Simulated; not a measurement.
# TlF: projected density of states

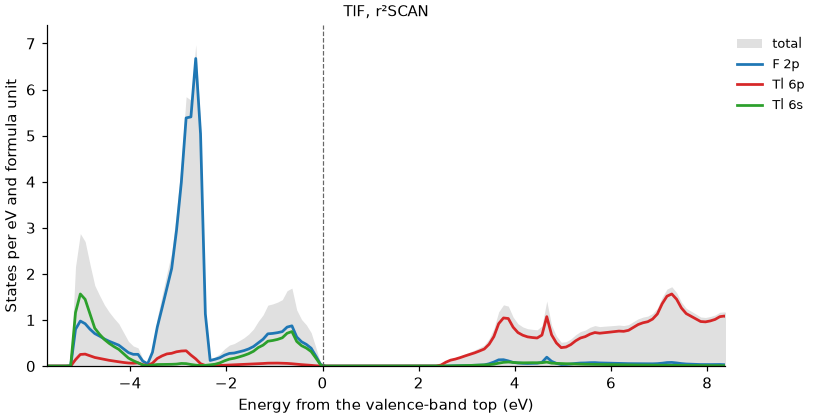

TlF (space group I4/mmm, No. 139), a = 3.804 Å and c = 6.120 Å. Computed with r²SCAN (a plane-wave cutoff of 500 eV and 10 × 10 × 10 k-points); the density of states was taken on 14 × 14 × 14 k-points. Zero is the top of the valence band.

At the top of the valence band, within 1 eV of its edge, the states are a mix of F 2p (52 %) and Tl 6s (43 %). Above the gap of 2.4 eV, the first 1.5 eV of empty states are mainly Tl 6p (80 %). The tallest filled peak in the plot stands near −2.6 eV and is nearly all F 2p (95 %).

r²SCAN as a rule gives too small a gap. Spin–orbit coupling is left out. It splits the 6p states of Tl by over 1 eV, which narrows such gaps, often by several tenths of an eV.

Run time: 12 s on 2 threads of Arm Neoverse V2, shared host (SCF, fields at the nuclei and DOS, r2SCAN, TlF, 2 atoms, k-mesh 10×10×10, cutoff 500 eV, dense mesh 14×14×14).
